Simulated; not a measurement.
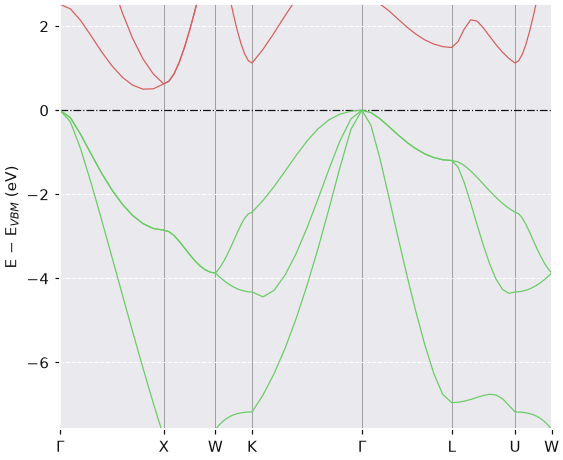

Band structure. Energies are counted from the top of the valence band. The path runs straight from each named point to the next.

Question: Which Bravais lattice do the labels of the path belong to?

Answer: A face-centred cubic lattice: the path Γ–X–W–K–Γ–L–U–W runs through the special points of its Brillouin zone.

System: diamond-type Si, space group Fd-3m (No. 227), 2 atoms in the primitive cell.

```cif
data_structure
_symmetry_space_group_name_H-M 'Fd-3m:1'
_symmetry_Int_Tables_number 227
_cell_length_a 5.4437
_cell_length_b 5.4437
_cell_length_c 5.4437
_cell_angle_alpha 90.000
_cell_angle_beta 90.000
_cell_angle_gamma 90.000
_cell_volume 161.32
loop_
_atom_site_label
_atom_site_type_symbol
_atom_site_symmetry_multiplicity
_atom_site_Wyckoff_symbol
_atom_site_fract_x
_atom_site_fract_y
_atom_site_fract_z
_atom_site_occupancy
Si1 Si 8 a 0.50000 0.00000 0.50000 1
```

Level of theory: PBEsol, all-electron LAPW, non-relativistic, no spin polarisation, no spin-orbit coupling, 8×8×8 k mesh, Fermi-Dirac smearing of 0.05 eV.

Question: Metal, semiconductor or insulator, and what is the gap?

Answer: The bands leave a gap. The gap along this path is 0.50 eV and indirect, from the valence-band top at Γ to the conduction-band bottom between Γ and X; the smallest direct gap is 2.52 eV, at Γ.

Question: What are the direct gaps at U, L and K?

Answer: The direct gaps are 3.55 eV at U, 2.69 eV at L and 3.55 eV at K.

Question: How many bands meet at the valence-band top?

Answer: Three bands meet at the valence-band top at Γ: it is triply degenerate (spin aside).

LDA, GGA and most meta-GGA functionals understate gaps.

Time and hardware: the PBEsol band structure behind this (2 atoms in its input) took 9.2 s on one thread of Arm Neoverse N1, with a peak memory of 0.22 GiB. Launch command: `dft run input.yaml --threads 1 --pin off --max-ram 3072MiB --backend cpu --events-out ev --progress --plain --runs-dir out`. The host was shared, and the program was a development build.
